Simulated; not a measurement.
# Phonon branches of NbC

Niobocarbide (NbC) in the cubic space group Fm3̄m; a = 4.450 Å. The plot shows phonons computed with PBEsol by density-functional perturbation theory on 4 × 4 × 4 wavevectors, at the computed lattice constants. Acoustic and optical branches have colours of their own. The density of states beside it is slightly smoothed.

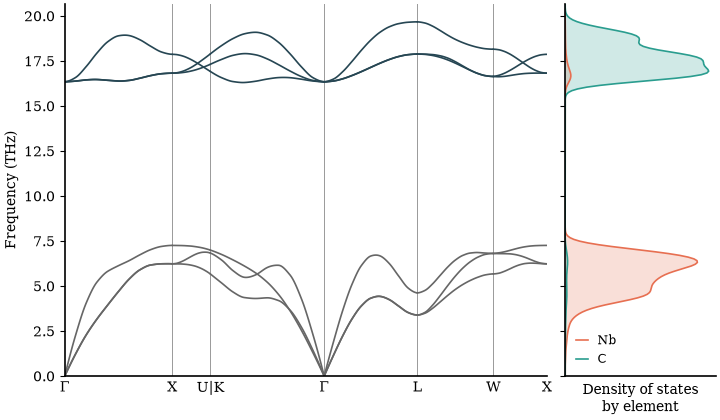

**How many atoms does the primitive cell hold, judging by the number of branches?** Two: there are 6 branches, three for each atom.

**Which of the acoustic branches coincide along a line from Γ?** Along Γ–X, for example, the two lowest branches coincide: they are the transverse acoustic pair, which reaches 6.23 THz at X.

**What is the widest gap in the spectrum on these lines?** It runs from 7.25 to 16.30 THz, with three branches below it.

**What is the highest frequency on the path, in THz and in meV?** 19.67 THz, which is 81.3 meV.

Under the gap Nb carries nearly 100 % of the kinetic energy, over it C carries nearly 100 %.

Measured cost: 4.7 min on 4 threads of Intel Xeon Platinum 8488C (Sapphire Rapids), shared host (DFPT phonons, PBEsol, NbC, 2 atoms, k-mesh 16×16×16, cutoff 420 eV, q-mesh 4×4×4).
